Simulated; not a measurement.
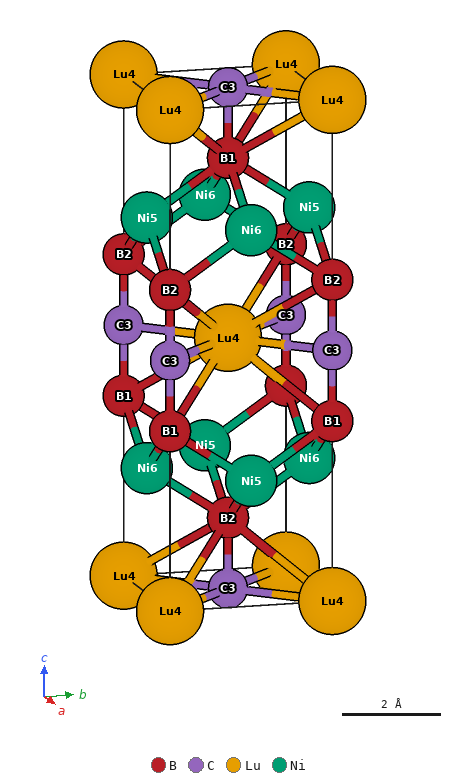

**Figure 1.** The structure (ball-and-stick view of the cell 2 times as large as that of the calculation, set on its symmetry axes, seen slightly off an axis; atoms are numbered from 1 in the order of the input). An atom can appear more than once, as a periodic image.

# Single-point calculation of LuNi$_{2}$B$_{2}$C

The run: single-point calculation of LuNi$_{2}$B$_{2}$C (6 atoms in the cell). Method and program: DFT PBE, scalar-relativistic, plane waves, PAW, spin-polarised.

The structure derives from a Materials Project entry. Figures and captions count atoms from 1; the log counts them from 0 in places.

## Output
```
basis.fft_grid_basis auto: the FFT boxes are laid along the combinations [[1, 0, 1], [0, 1, 1], [0, 0, 1]] of the cell's own vectors, 3.478, 3.478 and 5.834 Å long. The dense box has 24×24×40 points. Along the cell's own vectors, as sized, it would have 40×40×40, 2.78 times as many. Of the 16 symmetry operations that the crystal satisfies within crystal.symmetry.tolerance (time reversal apart; of a slab, those that keep its plane) the dense box along the cell's own vectors carries 16, and the one as laid loses 12 of those. basis.fft_grid_basis: typed keeps the cell's own vectors: state it where this run's energies or levels are differenced outside the engine with another run's, or held beside a run that keeps those vectors.
Lu: projections on atomic orbitals take those of the free atom [Kr 4d10] 4f14 5s2 5p6 5d1 6s2, of charge +0.00 (hamiltonian.pseudopotentials.projection_atoms); the dataset's partial waves leave at most 5.1e-5 of an orbital's norm unspanned inside its sphere
Engine: dft, x86_64-unknown-linux-gnu
Pseudopotentials: kind: paw
Pseudopotential: B, paw, valence charge 3, recommended cutoff 420 eV (normal), B.paw
Pseudopotential: C, paw, valence charge 4, recommended cutoff 420 eV (normal), C.paw
Pseudopotential: Lu, paw, valence charge 25, recommended cutoff 420 eV (normal), Lu.paw
Pseudopotential: Ni, paw, valence charge 18, recommended cutoff 420 eV (normal), Ni.paw
Functional definition: PBE
  parameter kappa = 0.804
  parameter beta = 0.06672455060314922
  exchange = pbe_x(kappa = kappa, mu = beta*pi^2/3)
  correlation = pbe_c(beta = beta)
Crystal: 6 atoms, lattice volume = 63.982 Å³
Basis set: ecut = 420 eV, 1257 PW (Γ), FFT grids on a1+a3, a2+a3, a3, exchange–correlation on 48×48×80 points (8 copies of the dense FFT grid, shifted against one another)
Bands: 44, of which v1, the nominal top of the filled ones, is band 36 counted from 1 (35 counted from 0)
Symmetry: 16 space group operations
Space group: I4/mmm (ITA 139), of the structure as read, at distance tolerance 4.0e-5 Å
Magnetic group: BNS 139.531 (UNI 1191), of the structure as read, at distance tolerance 4.0e-5 Å
k-points: 59 of 512
Non-local potential: B, projectors of the file, l = 0: 2, l = 1: 2, l = 2: 1
Non-local potential: C, projectors of the file, l = 0: 2, l = 1: 2, l = 2: 1
Non-local potential: Lu, projectors of the file, l = 0: 3, l = 1: 2, l = 2: 2, l = 3: 3
Non-local potential: Ni, projectors of the file, l = 0: 3, l = 1: 2, l = 2: 3, l = 3: 1
PAW form: soft (Blöchl's): semilocal exchange-correlation on the pseudo side does not see the compensation charge
PAW one-centre angular grid: B, 110 points (default); XC on 64 Gauss nodes
PAW one-centre angular grid: C, 110 points (default); XC on 64 Gauss nodes
PAW one-centre angular grid: Lu, 590 points (default); XC on 64 Gauss nodes
PAW one-centre angular grid: Ni, 590 points (default); XC on 64 Gauss nodes
Initial density: superposition of atomic densities (chi_scale 0.1, normalization cell, long waves kept (reshape's long-wave potential 0.04 eV rms))
Starting moments: Σ|m| = 1.6 μB on 2 of 6 sites
Initial wavefunctions: pseudopotential atomic-orbital guess
Functional: x = pbe(κ = 0.804, μ = 0.2195149727645171), c = pbe(β = 0.06672455060314922)
SCF iter   1: F=—  HF=-26980.638917 eV  |F-HF|=—  |Δ(HF+E_count)|=         —  Δρ=1.30e-1 (↑1.30e-1 ↓8.49e-2)  dr2=2.87e1  dr2_m=3.96e-1  M=0.784 μB ∫|m|=0.955 μB  β_m=0.30  ethr=3.10e-3  ⟨swp⟩=5.8  Hψ=22784  notcnv=0  defer=1
preconditioner: auto → Kerker (q_TF=auto, 2.776 Å⁻¹)  [metal: Δε(μ)=0.003 eV  Ē_g=11.228 eV  σ=0.100 eV  W_gap=0.02  n_scr=24 (ndim 8)  ℏωp=33.8 eV  f_vac=0.000  D(μ)=3.02/eV (n_scr^D=32)]
spin=Collinear: Kerker preconditioning applied to the charge; magnetization (m = ρ↑ − ρ↓) channel mixes plain (no charge-response kernel on spin).
SCF iter   2: F=—  HF=-26978.701102 eV  |F-HF|=—  |Δ(HF+E_count)|=    1.94e0  Δρ=9.85e-2 (↑3.73e-2 ↓9.85e-2)  dr2=6.77e0  dr2_m=7.38e-1  M=0.435 μB ∫|m|=0.512 μB  β_m=0.30  ethr=3.10e-3  ⟨swp⟩=4.4  Hψ=13199  notcnv=0  defer=262
SCF iter   3: F=—  HF=-26977.882863 eV  |F-HF|=—  |Δ(HF+E_count)|=   8.18e-1  Δρ=3.36e-2 (↑3.36e-2 ↓3.00e-2)  dr2=1.51e0  dr2_m=3.42e-1  M=0.417 μB ∫|m|=0.541 μB  β_m=0.30  ethr=3.10e-3  ⟨swp⟩=3.0  Hψ=11519  notcnv=0  defer=246
SCF iter   4: F=—  HF=-26977.596385 eV  |F-HF|=—  |Δ(HF+E_count)|=   2.86e-1  Δρ=2.90e-2 (↑1.66e-2 ↓2.90e-2)  dr2=1.97e-1  dr2_m=2.73e-1  M=0.323 μB ∫|m|=0.434 μB  β_m=0.30  ethr=2.12e-3  ⟨swp⟩=3.1  Hψ=10863  notcnv=0  defer=240
SCF iter   5: F=—  HF=-26977.594870 eV  |F-HF|=—  |Δ(HF+E_count)|=   1.52e-3  Δρ=2.34e-2 (↑1.30e-2 ↓2.34e-2)  dr2=9.84e-2  dr2_m=1.86e-1  M=0.272 μB ∫|m|=0.374 μB  β_m=0.30  ethr=2.78e-4  ⟨swp⟩=2.2  Hψ=9318  notcnv=0  defer=240
SCF iter   6: F=—  HF=-26977.592562 eV  |F-HF|=—  |Δ(HF+E_count)|=   2.31e-3  Δρ=1.47e-2 (↑1.46e-2 ↓1.47e-2)  dr2=7.89e-3  dr2_m=1.24e-1  M=0.231 μB ∫|m|=0.327 μB  β_m=0.30  ethr=1.39e-4  ⟨swp⟩=1.6  Hψ=6275  notcnv=0  defer=239
SCF iter   7: F=—  HF=-26977.605476 eV  |F-HF|=—  |Δ(HF+E_count)|=   1.29e-2  Δρ=1.51e-2 (↑1.51e-2 ↓9.23e-3)  dr2=1.86e-2  dr2_m=8.52e-2  M=0.198 μB ∫|m|=0.285 μB  β_m=0.30  ethr=1.11e-5  ⟨swp⟩=2.9  Hψ=9569  notcnv=0  defer=239
SCF iter   8: F=—  HF=-26977.609595 eV  |F-HF|=—  |Δ(HF+E_count)|=   4.12e-3  Δρ=1.12e-2 (↑1.12e-2 ↓8.87e-3)  dr2=3.85e-3  dr2_m=5.88e-2  M=0.171 μB ∫|m|=0.249 μB  β_m=0.30  ethr=1.11e-5  ⟨swp⟩=2.1  Hψ=8820  notcnv=0  defer=239
Mixer restart at iter 8: flushing history
spin-set hold released at iteration 8 (site moments contracting): the magnetisation degrees of freedom join the quasi-Newton model from the next iteration; the mixer history was flushed
SCF iter   9: F=—  HF=-26977.612715 eV  |F-HF|=—  |Δ(HF+E_count)|=   3.12e-3  Δρ=8.50e-3 (↑8.26e-3 ↓8.50e-3)  dr2=1.40e-4  dr2_m=4.11e-2  M=0.149 μB ∫|m|=0.217 μB  β_m=0.55  ethr=5.43e-6  ⟨swp⟩=1.7  Hψ=7304  notcnv=0  defer=240
SCF iter  10: F=—  HF=-26977.630784 eV  |F-HF|=—  |Δ(HF+E_count)|=   1.81e-2  Δρ=1.07e-2 (↑1.07e-2 ↓4.15e-3)  dr2=9.77e-2  dr2_m=6.43e-3  M=0.068 μB ∫|m|=0.103 μB  β_m=0.65  ethr=1.97e-7  ⟨swp⟩=4.2  Hψ=16470  notcnv=0  defer=240
SCF iter  11: F=—  HF=-26977.622069 eV  |F-HF|=—  |Δ(HF+E_count)|=   8.72e-3  Δρ=2.50e-3 (↑1.22e-3 ↓2.50e-3)  dr2=6.55e-3  dr2_m=3.27e-4  M=0.021 μB ∫|m|=0.037 μB  β_m=0.70  ethr=1.97e-7  ⟨swp⟩=4.1  Hψ=15694  notcnv=0  defer=240
SCF iter  12: F=—  HF=-26977.621688 eV  |F-HF|=—  |Δ(HF+E_count)|=   3.81e-4  Δρ=5.60e-4 (↑2.15e-4 ↓5.60e-4)  dr2=1.77e-4  dr2_m=5.78e-5  M=0.009 μB ∫|m|=0.017 μB  β_m=0.80  ethr=1.97e-7  ⟨swp⟩=2.2  Hψ=9975  notcnv=0  defer=240
SCF iter  13: F=—  HF=-26977.621781 eV  |F-HF|=—  |Δ(HF+E_count)|=   9.32e-5  Δρ=3.44e-4 (↑3.44e-4 ↓1.63e-4)  dr2=1.04e-4  dr2_m=1.07e-5  M=0.004 μB ∫|m|=0.007 μB  β_m=0.68  ethr=1.97e-7  ⟨swp⟩=3.1  Hψ=9464  notcnv=0  defer=240
SCF iter  14: F=—  HF=-26977.621755 eV  |F-HF|=—  |Δ(HF+E_count)|=   2.57e-5  Δρ=3.52e-4 (↑3.52e-4 ↓2.17e-4)  dr2=1.46e-4  dr2_m=4.25e-6  M=0.003 μB ∫|m|=0.004 μB  β_m=0.81  ethr=1.47e-7  ⟨swp⟩=3.1  Hψ=8648  notcnv=0  defer=240
SCF iter  15: F=—  HF=-26977.621745 eV  |F-HF|=—  |Δ(HF+E_count)|=   1.02e-5  Δρ=3.50e-5 (↑3.50e-5 ↓1.83e-5)  dr2=2.67e-7  dr2_m=3.57e-7  M=0.001 μB ∫|m|=0.001 μB  β_m=0.91  ethr=1.47e-7  ⟨swp⟩=1.9  Hψ=6465  notcnv=0  defer=240
SCF iter  16: F=—  HF=-26977.621749 eV  |F-HF|=—  |Δ(HF+E_count)|=   3.50e-6  Δρ=1.98e-5 (↑1.98e-5 ↓1.70e-5)  dr2=5.83e-7  dr2_m=8.61e-9  M=0.000 μB ∫|m|=0.000 μB  β_m=0.84  ethr=1.41e-10  ⟨swp⟩=14.2  Hψ=34257  notcnv=0
iter 17 did not close the SCF: its close was put off for a magnetic moment that had not settled (scf_convergence_deferred on its scf_iter line)
SCF iter  17: F=-26977.621748 eV  HF=-26977.621749 eV  |F-HF|=3.42e-8  |Δ(HF+E_count)|=   3.63e-8  Δρ=4.30e-6 (↑4.30e-6 ↓3.43e-6)  dr2=2.00e-8  dr2_m=1.36e-9  M=0.000 μB ∫|m|=0.000 μB  β_m=0.92  ethr=1.41e-10  ⟨swp⟩=4.0  Hψ=22739  notcnv=0
iter 18 did not close the SCF: its close was put off for a magnetic moment that had not settled (scf_convergence_deferred on its scf_iter line)
SCF iter  18: F=-26977.621749 eV  HF=-26977.621749 eV  |F-HF|=4.01e-9  |Δ(HF+E_count)|=   4.41e-9  Δρ=1.77e-6 (↑1.77e-6 ↓1.52e-6)  dr2=3.74e-9  dr2_m=1.49e-10  M=0.000 μB ∫|m|=0.000 μB  β_m=0.93  ethr=2.81e-11  ⟨swp⟩=3.0  Hψ=21502  notcnv=0
SCF iter  19: F=-26977.621749 eV  HF=-26977.621749 eV  |F-HF|=5.60e-10  |Δ(HF+E_count)|=  2.04e-10  Δρ=6.52e-7 (↑6.52e-7 ↓5.02e-7)  dr2=5.19e-10  dr2_m=1.28e-11  M=0.000 μB ∫|m|=0.000 μB  ethr=5.27e-12  ⟨swp⟩=2.9  Hψ=19154  notcnv=0
WARN: the starting moments were not kept: the SCF closed with an absolute magnetisation of 5.0e-6 μB, where they sum to 1.6 μB in size (2 sites). That is at most 0.1 of that sum. Measured as dr2_m measures the in/out step, that magnetisation stands 2.7e-12 eV from none, at or under the dr2_threshold of 1.0e-7 eV: it is no larger than a step whose dr2_m would equal this threshold. The system may hold no moment; this SCF shows only that its start led to no more than that. To try another start: raise the starting moments (crystal.atoms[].spin, magnetization.per_species, magnetization.initial_magnetization, or on a non-collinear deck that types none of these the spinor_matrix: blocks that start its atoms; where the total moment is fixed, keep their sum and leave initial_magnetization as it is; typed ones take the place of any that the run laid by itself, positive ones on a crystal's lanthanoids without a Hubbard term where scf.initial_density.shell_occupations: [] is typed) or, if the notice of its spin-set hold's release reads "site moments contracting" or "site moments show no strong build", lengthen the hold (scf.mixing.spin_hold: { on: { confirm: 4 } }). Each may lead to a state that holds a moment. A second SCF, from the converged charge density, with the starting moments and any scf.initial_density.shell_occupations laid on it anew, would have followed, and was not run: the deck does not ask for one (magnetization.retry_lost_moments is false, the default). To let it run, set magnetization.retry_lost_moments: true and run the deck again, where that key's refused combinations let it; where memory then withholds it, that run's warning says so.
SCF 1 converged in 19 iterations: F = -26977.621749 eV  dr2 = 5.19e-10
  greatest PAW one-centre occupation: 1.000 electrons in one spin orbital (limit 2), on the Ni atom at site 5 (counted from 0), in its partial waves of l = 1
```

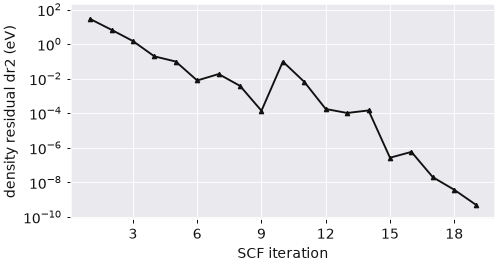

**Figure 2.** Convergence of the self-consistent field: density residual dr2 against the SCF iteration. The residual falls unevenly and jumps up by a factor of two or more 3 times on the way down.

```
SCF converged after 19 iterations
Magnetization: 0.0000 μB (35.5000 up, 35.5000 down)
Absolute magnetization: 0.0000 μB (∫|ρ↑−ρ↓|, with the PAW one-centre terms)
Spin contamination: 0.0000 ħ² per cell (⟨S²⟩ above its minimum at these occupations)
Per-site moments (μB) at R_I (Å): [(3.581960494443967e-7, 0.6153630352706925), (3.581960494338055e-7, 0.6153630352706928), (-6.364774455675934e-7, 0.6153630352706925), (1.514547977177581e-7, 1.0143314418105953), (1.8563298919237865e-8, 0.8607340223345374), (1.8563299206199267e-8, 0.8607340223345374)]
Free energy (F): -26977.621749 eV
Harris-Foulkes:  -26977.621749 eV  (|F-HF|=5.60e-10)
Internal energy: -26977.609122 eV  (E = F + TS)
E sigma→0 (E₀):  -26977.615435 eV
Entropy (-TS):   -0.012627 eV (-2.104 meV/atom)
Fermi energy:    16.081597 eV
--- Per-component energies (eV) ---
  E_band       = -519.696993
  E_kinetic    = 1175.136496
  E_local      = -14526.912442  (includes V_loc(G=0)·N_el)
  E_nonlocal   = 1890.148945
  E_hartree    = 6131.053917
  E_xc         = -503.971484
  E_vxc        = -618.040847  (∫ρ·V_xc dr)
  E_paw        = -10885.456528  (= ΣΔE_a)
  E_vpaw       = -702.135327  (= ΣTr[D̂ρ^β])
  E_aug_tail   = 0.000913  (compensation charges beyond the density's cutoff)
  E_ewald      = -10257.608941
  E_smearing   = -0.012627  (= −TS)
  E_closure    = -0.000000  (closes the sum)
  Σ components = -26977.621749   (vs F -26977.621749, Δ=0.00e0)
--- Forces (eV/Å), atoms counted from 1 ---
  atom   1  B      0.00000000     0.00000000    -0.09705223
  atom   2  B      0.00000000     0.00000000     0.09705223
  atom   3  C      0.00000000     0.00000000    -0.00000000
  atom   4  Lu    -0.00000000     0.00000000     0.00000000
  atom   5  Ni    -0.00000000    -0.00000000     0.00000000
  atom   6  Ni    -0.00000000     0.00000000     0.00000000
  max |Σ_I F_I| component: 5.20e-18 eV/Å
--- Stress (GPa, compression-positive) ---
       -1.225105       0.000000      -0.000000
        0.000000      -1.225105       0.000000
        0.000000       0.000000      -0.941008
  P = ⅓ Tr σ = -1.1304 GPa (-11.304 kbar)
--- Band table (eV; the first three rows and the last of 118) ---
  k-point 0 ↑: bands = ["-87.6095", "-87.5828", "-48.0746", "-48.0746", "-47.9542", "-47.9542", "-47.9539", "-47.9275", "-39.9328", "-10.6732", "-10.5699", "-10.5699", "2.0528", "7.1265", "7.1332", "10.7053", "11.0231", "11.0231", "11.2472", "11.2748", "11.2748", "11.3026", "11.3205", "11.9655", "11.9655", "12.3955", "13.2464", "13.8258", "13.8258", "14.3056", "14.9348", "14.9348", "14.9738", "15.4756", "15.4756", "15.6343", "15.7182", "15.9070", "20.1657", "20.2111", "20.4227", "22.2188", "22.2188", "22.6194"]
  k-point 1 ↑: bands = ["-87.6075", "-87.5847", "-48.0768", "-48.0554", "-47.9741", "-47.9525", "-47.9519", "-47.9294", "-39.9299", "-10.6628", "-10.6191", "-10.6075", "2.3606", "7.1305", "7.4452", "10.8092", "10.8561", "11.0565", "11.2469", "11.2753", "11.2791", "11.2875", "11.3172", "11.6104", "11.8846", "12.5511", "13.2644", "13.3239", "13.7211", "14.1053", "14.2640", "14.2768", "14.7477", "14.8313", "14.9502", "16.0693", "16.4223", "17.2571", "20.0950", "20.5307", "21.0214", "22.0930", "22.1084", "22.2114"]
  k-point 2 ↑: bands = ["-87.6028", "-87.5894", "-48.0821", "-48.0221", "-48.0089", "-47.9485", "-47.9472", "-47.9340", "-39.9228", "-10.7202", "-10.6977", "-10.6386", "2.9218", "7.2196", "8.1845", "10.3843", "11.1476", "11.2303", "11.2363", "11.2729", "11.2890", "11.3034", "11.3385", "11.3626", "11.6946", "12.0028", "12.7421", "13.0376", "13.3215", "13.8862", "14.0378", "14.1754", "14.4078", "14.4850", "14.5128", "16.1678", "16.2653", "19.7010", "19.8697", "20.7506", "20.9099", "21.0154", "21.1735", "21.8646"]
  k-point 58 ↓: bands = ["-87.6095", "-87.5828", "-48.0746", "-48.0746", "-47.9542", "-47.9542", "-47.9539", "-47.9275", "-39.9328", "-10.6783", "-10.5697", "-10.5697", "2.2586", "5.5348", "9.6332", "10.1218", "11.0772", "11.0772", "11.2591", "11.2980", "11.2980", "11.2986", "11.3809", "12.0832", "12.0832", "12.4055", "12.9578", "12.9578", "13.3538", "13.8273", "14.0195", "14.7388", "14.7388", "14.9756", "15.6343", "16.4684", "18.6062", "18.6062", "18.6298", "18.6298", "20.1555", "20.3889", "20.7184", "22.6503"]
--- Löwdin populations: 6 sites ---
  site symbol       q [e]    m [muB]
     0      B      3.6135     0.0000
     1      B      3.6135     0.0000
     2      C      4.4414    -0.0000
     3     Lu     24.3664     0.0000
     4     Ni     17.3213    -0.0000
     5     Ni     17.3213    -0.0000
  spilling = 0.004543 (of n_electrons = 71.000000)
```

## File populations.tsv
```
# site	symbol	l	j	q_up	q_dn
# orbitals = lowdin
# n_electrons = 71.000000
# spilling = 0.004543
# projection_atom_Lu: [Kr 4d10] 4f14 5s2 5p6 5d1 6s2
0	B	0_2S	-	0.472199	0.472198
0	B	1_2P	-	1.334549	1.334548
1	B	0_2S	-	0.472199	0.472198
1	B	1_2P	-	1.334549	1.334548
2	C	0_2S	-	0.508670	0.508670
2	C	1_2P	-	1.712051	1.712052
3	Lu	0_5S	-	0.990044	0.990044
3	Lu	0_6S	-	0.178399	0.178399
3	Lu	1_5P	-	2.993527	2.993527
3	Lu	2_5D	-	1.030160	1.030160
3	Lu	3_4F	-	6.991059	6.991059
4	Ni	0_3S	-	0.992361	0.992361
4	Ni	0_4S	-	0.264396	0.264396
4	Ni	1_3P	-	2.995514	2.995514
4	Ni	2_3D	-	4.408395	4.408395
5	Ni	0_3S	-	0.992361	0.992361
5	Ni	0_4S	-	0.264396	0.264396
5	Ni	1_3P	-	2.995514	2.995514
5	Ni	2_3D	-	4.408395	4.408395
```

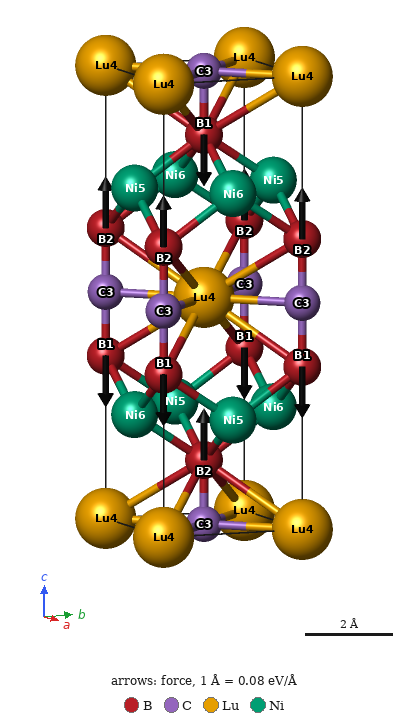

**Figure 3.** Forces on the atoms as black arrows (ball-and-stick view of the cell 2 times as large as that of the calculation, set on its symmetry axes, seen slightly off an axis; atoms are numbered from 1 in the order of the input). The largest act on B1, B2 (0.10 eV/Å). The geometry is not a stationary point of this energy.

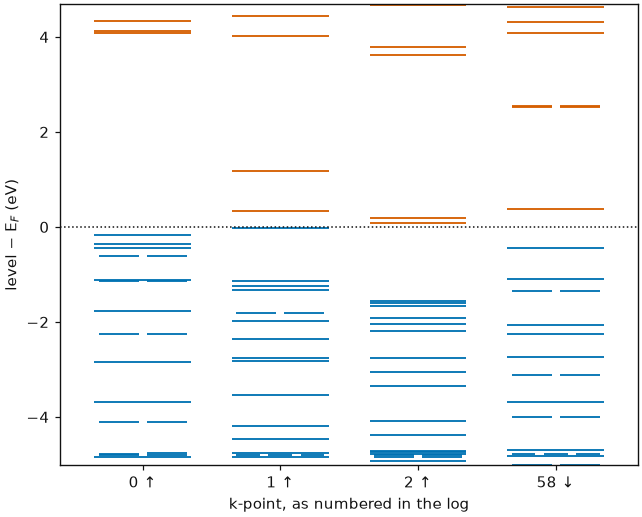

**Figure 4.** Kohn–Sham levels near the Fermi level (dotted) at the few k-points that the log prints; levels within 0.02 eV of each other stand side by side. The system is metallic on the full mesh.

This output came from the following input.

## The input
```yaml
crystal:
  lattice:
    - [-1.73876519, 1.73876519, 5.29070795]
    - [1.73876519, -1.73876519, 5.29070795]
    - [1.73876519, 1.73876519, -5.29070795]
  atoms:
    - { symbol: B, position: [0.359018, 0.359018, 0.0] }
    - { symbol: B, position: [0.640982, 0.640982, 0.0] }
    - { symbol: C, position: [0.5, 0.5, 0.0] }
    - { symbol: Lu, position: [0.0, 0.0, 0.0] }
    - { symbol: Ni, position: [0.75, 0.25, 0.5], spin: 0.8 }
    - { symbol: Ni, position: [0.25, 0.75, 0.5], spin: 0.8 }
basis:
  ecutwfc: 420
kpoints:
  mp_grid: { grid: [8, 8, 8] }
hamiltonian:
  xc: pbe
scf:
  occupations: { method: gaussian, width: 0.1 }
  lower_state_search: "off"
output:
  forces: true
  stress: true
  eigenvalues: true
  populations: true
magnetization:
  spin_polarized: true
```

Launched with:
```bash
dft run input.yaml --threads 8 --pin off --max-ram 14336MiB --backend cpu --events-out ev --progress --plain --runs-dir out
```

## Summary

| quantity | value |
| --- | --- |
| outcome | converged |
| space group (tolerance 0.01 Å) | I4/mmm (139) |
| electrons treated | 71 |
| free energy | −26977.6217 eV |
| Fermi energy | 16.082 eV |
| gap on the k-point mesh | none (metallic) |
| net moment of the cell | 0.00 μB |
| integrated absolute moment | 0.00 μB |
| pressure | −1.13 GPa |
| largest force (length of the vector) | 0.097 eV/Å |
| hardware | 8 threads of AMD EPYC (Zen 5), 32 GiB of memory available, shared host |
| wall time | 2.3 s (CPU time 15 s) |
| peak memory | 0.71 GiB |

## Remarks

The electronic state found may not be the lowest one. The program warns: some starting moments were not kept.
